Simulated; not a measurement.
## Single-point calculation, with input and output: Ga

- system: Ga (3 atoms in the cell)
- method: DFT PBE, scalar-relativistic, plane waves, PAW, no spin polarisation

The structure derives from a Materials Project entry. Figures and captions count atoms from 1; the log counts them from 0 in places.

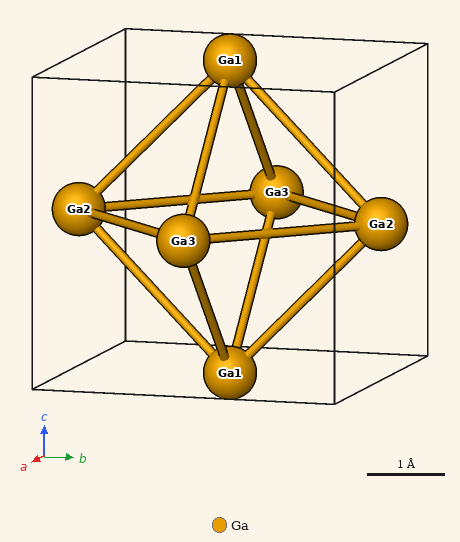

The structure as given in the input (ball-and-stick view of the cell of the calculation, seen slightly off an axis; atoms are numbered from 1 in the order of the input).

Key numbers:

| quantity | value |
| --- | --- |
| outcome | converged |
| electrons treated | 39 |
| free energy | −11348.6848 eV |
| Fermi energy | 6.860 eV |
| gap on the k-point mesh | none (metallic) |
| largest force (length of the vector) | under 0.001 eV/Å |
| hardware | 1 thread of Arm Neoverse N1, 98 GiB of memory available, shared host |
| wall time | 16 s |
| peak memory | 0.32 GiB |

The input:
```yaml
crystal:
  lattice:
    - [4.12839799, 0.0, 0.0]
    - [0.0, 4.12839799, 0.0]
    - [0.0, 0.0, 4.12839799]
  atoms:
    - { symbol: Ga, position: [0.5, 0.5, 0.0] }
    - { symbol: Ga, position: [0.5, 0.0, 0.5] }
    - { symbol: Ga, position: [0.0, 0.5, 0.5] }
basis:
  ecutwfc: 420
  fft_grid_basis: typed
kpoints:
  mp_grid: { grid: [8, 8, 8] }
hamiltonian:
  xc: pbe
  pseudopotentials: { kind: paw }
scf:
  occupations: { method: gaussian, width: 0.1 }
output:
  forces: true
  stress: true
  eigenvalues: true
  bader: true
  write_density: true
  volumetric_format: npy
```

Run as:
```bash
dft run input.yaml --threads 1 --pin off --max-ram 2560MiB --backend cpu --events-out ev --progress --plain --runs-dir out
```

Log:
```
Engine: dft, aarch64-unknown-linux-gnu
Pseudopotentials: kind: paw
Pseudopotential: Ga, paw, valence charge 13, recommended cutoff 420 eV (normal), Ga.paw
Functional definition: PBE
  parameter kappa = 0.804
  parameter beta = 0.06672455060314922
  exchange = pbe_x(kappa = kappa, mu = beta*pi^2/3)
  correlation = pbe_c(beta = beta)
Crystal: 3 atoms, lattice volume = 70.363 Å³
Basis set: ecut = 420 eV, 1357 PW (Γ), exchange–correlation on 60×60×60 points (8 copies of the dense FFT grid, shifted against one another)
Bands: 24, of which v1, the nominal top of the filled ones, is band 20 counted from 1 (19 counted from 0)
Symmetry: 48 space group operations
Space group: Pm-3m (ITA 221), of the structure as read, at distance tolerance 4.1e-5 Å
k-points: 35 of 512
Non-local potential: Ga, projectors of the file, l = 0: 2, l = 1: 2, l = 2: 3, l = 3: 1
PAW form: soft (Blöchl's): semilocal exchange-correlation on the pseudo side does not see the compensation charge
PAW one-centre angular grid: Ga, 590 points (default); XC on 64 Gauss nodes
Initial density: superposition of atomic densities (neutral atoms: chi_scale 0, normalization atom), corrected by the library's trained network
Initial wavefunctions: pseudopotential atomic-orbital guess
Functional: x = pbe(κ = 0.804, μ = 0.2195149727645171), c = pbe(β = 0.06672455060314922)
SCF iter   1: F=—  HF=-11348.687792 eV  |F-HF|=—  |Δ(HF+E_count)|=         —  Δρ=2.13e-3  dr2=7.23e-3  ethr=1.77e-3  ⟨swp⟩=5.5  Hψ=3289  notcnv=0
preconditioner: auto → LDOS  [metal: Δε(μ)=0.085 eV  Ē_g=15.455 eV  σ=0.100 eV  W_gap=0.45  n_scr=18 (ndim 8)  ℏωp=27.6 eV  f_vac=0.041  D(μ)=2.46/eV (n_scr^D=18)  β→1.0]
SCF iter   2: F=—  HF=-11348.684459 eV  |F-HF|=—  |Δ(HF+E_count)|=   3.33e-3  Δρ=8.44e-4  dr2=3.36e-4  ethr=1.85e-5  ⟨swp⟩=2.0  Hψ=1247  notcnv=0
SCF iter   3: F=—  HF=-11348.684818 eV  |F-HF|=—  |Δ(HF+E_count)|=   3.59e-4  Δρ=4.60e-4  dr2=9.93e-5  ethr=8.63e-7  ⟨swp⟩=2.0  Hψ=1511  notcnv=0
SCF iter   4: F=—  HF=-11348.684785 eV  |F-HF|=—  |Δ(HF+E_count)|=   3.25e-5  Δρ=2.02e-4  dr2=3.37e-5  ethr=2.55e-7  ⟨swp⟩=2.0  Hψ=1511  notcnv=0
SCF iter   5: F=—  HF=-11348.684755 eV  |F-HF|=—  |Δ(HF+E_count)|=   3.04e-5  Δρ=7.88e-5  dr2=6.24e-6  ethr=8.64e-8  ⟨swp⟩=2.0  Hψ=1491  notcnv=0
SCF iter   6: F=—  HF=-11348.684753 eV  |F-HF|=—  |Δ(HF+E_count)|=   1.96e-6  Δρ=1.87e-5  dr2=3.57e-7  ethr=1.60e-8  ⟨swp⟩=2.0  Hψ=1511  notcnv=0
SCF iter   7: F=-11348.684753 eV  HF=-11348.684753 eV  |F-HF|=4.56e-9  |Δ(HF+E_count)|=   8.30e-8  Δρ=2.52e-6  dr2=6.39e-9  ethr=2.56e-10  ⟨swp⟩=5.7  Hψ=3363  notcnv=0
SCF 1 converged in 7 iterations: F = -11348.684753 eV  dr2 = 6.39e-9
  greatest PAW one-centre occupation: 0.995 electrons in one spin orbital (limit 2), on the Ga atom at site 0 (counted from 0), in its partial waves of l = 2
SCF converged after 7 iterations
Free energy (F): -11348.684753 eV
Harris-Foulkes:  -11348.684753 eV  (|F-HF|=4.56e-9)
Internal energy: -11348.671171 eV  (E = F + TS)
E sigma→0 (E₀):  -11348.677962 eV
Entropy (-TS):   -0.013582 eV (-4.527 meV/atom)
Fermi energy:    6.860289 eV
--- Per-component energies (eV) ---
  E_band       = -209.513624
  E_kinetic    = 340.482280
  E_local      = -6080.698394  (includes V_loc(G=0)·N_el)
  E_nonlocal   = 1266.718997
  E_hartree    = 2826.776753
  E_xc         = -205.686356
  E_vxc        = -171.096793  (∫ρ·V_xc dr)
  E_paw        = -5957.413340  (= ΣΔE_a)
  E_vpaw       = -1218.479208  (= ΣTr[D̂ρ^β])
  E_aug_tail   = -0.000386  (compensation charges beyond the density's cutoff)
  E_ewald      = -3538.850725
  E_smearing   = -0.013582  (= −TS)
  E_closure    = 0.000000  (closes the sum)
  Σ components = -11348.684753   (vs F -11348.684753, Δ=0.00e0)
--- Forces (eV/Å), atoms counted from 1 ---
  atom   1  Ga     0.00000000    -0.00000000     0.00000000
  atom   2  Ga     0.00000000    -0.00000000     0.00000000
  atom   3  Ga     0.00000000     0.00000000     0.00000000
  max |Σ_I F_I| component: 4.00e-29 eV/Å
--- Stress (GPa, compression-positive) ---
       -4.397007       0.000000       0.000000
        0.000000      -4.397007       0.000000
        0.000000       0.000000      -4.397007
  P = ⅓ Tr σ = -4.3970 GPa (-43.970 kbar)
--- Band table (eV; the first three rows and the last of 35) ---
  k-point 0: bands = ["-8.0497", "-8.0409", "-8.0409", "-8.0409", "-7.9317", "-7.9317", "-7.7934", "-7.7934", "-7.7934", "-7.7276", "-7.7276", "-7.6771", "-7.6354", "-7.6354", "-7.6354", "-2.9448", "5.4326", "5.4326", "5.8597", "5.8597", "5.8597", "10.5610", "13.0424", "13.0424"]
  k-point 1: bands = ["-8.0383", "-8.0378", "-8.0278", "-8.0278", "-7.9294", "-7.9222", "-7.7959", "-7.7943", "-7.7943", "-7.7360", "-7.7274", "-7.6844", "-7.6520", "-7.6520", "-7.6354", "-2.8175", "3.8425", "5.5207", "5.9991", "5.9991", "7.3276", "11.0737", "12.3500", "12.5433"]
  k-point 2: bands = ["-8.0317", "-8.0060", "-7.9902", "-7.9902", "-7.9234", "-7.8963", "-7.8022", "-7.7971", "-7.7971", "-7.7600", "-7.7271", "-7.7045", "-7.6975", "-7.6975", "-7.6354", "-2.4420", "2.1942", "5.7641", "6.3993", "6.3993", "8.5597", "11.1339", "11.3269", "11.3269"]
  k-point 34: bands = ["-7.9743", "-7.9743", "-7.9743", "-7.9413", "-7.9204", "-7.9204", "-7.9204", "-7.7685", "-7.7685", "-7.7685", "-7.7605", "-7.7605", "-7.6670", "-7.6670", "-7.6670", "2.4815", "2.4815", "2.4815", "2.9287", "5.0955", "5.0955", "5.0955", "10.2077", "17.6651"]
--- Bader charges: 3 sites ---
  site symbol  charge [e]  shift [e]
     0     Ga      0.0000     0.0000
     1     Ga      0.0000     0.0000
     2     Ga      0.0000     0.0000
  estimated error of the sums over rays = 2.0e-6 e
```
